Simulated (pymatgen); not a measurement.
# Simulated X-ray powder pattern of EuCd₂Sb₂

EuCd₂Sb₂ is trigonal, space group P3̄m1 (No. 164). This is a computed pattern, not a measured one: kinematic X-ray intensities for X-rays of 0.7293 Å from 0° to 35°, with B factors of 0.9 to 1.0 Å² and neutral spherical atoms. Lines under 0.5 % of the strongest are left out.

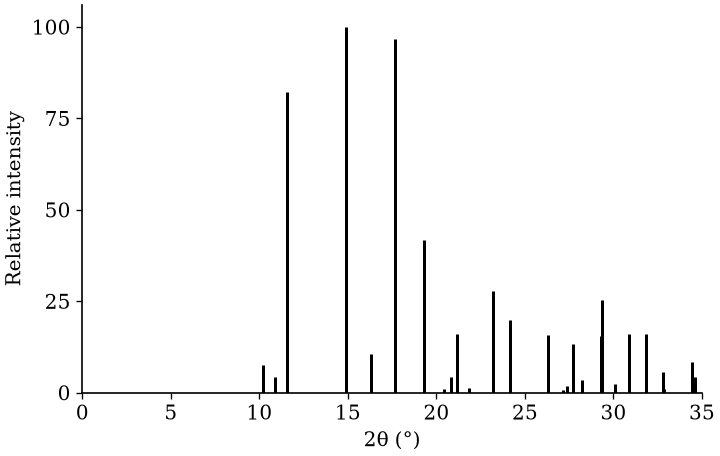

## Exercises

1. Which spacing of lattice planes gives the strongest line?
2. (110) stands at 17.69° and (003) at 16.33°. What are a and c of this trigonal cell?
3. Where would the line at 19.28° stand with Cu Kα radiation (1.54184 Å)?

## Answers

1. d = λ / (2 sin θ) = 0.7293 / (2 × sin 7.455°) = 2.810 Å; the planes are (012).
2. (110) gives a = d√(4(h² + hk + k²)/3) = 2.372 × 2.000 = 4.74 Å; (003) gives c = 3d = 3 × 2.568 = 7.70 Å.
3. The spacing stays at 2.178 Å, so sin θ = 1.54184 / (2 × 2.178) = 0.3540 and 2θ = 41.5°.

Cost of the run (pymatgen, X-ray powder pattern, EuCd2Sb2): 2 s of wall time on 1 thread of Arm Neoverse N1, shared host.
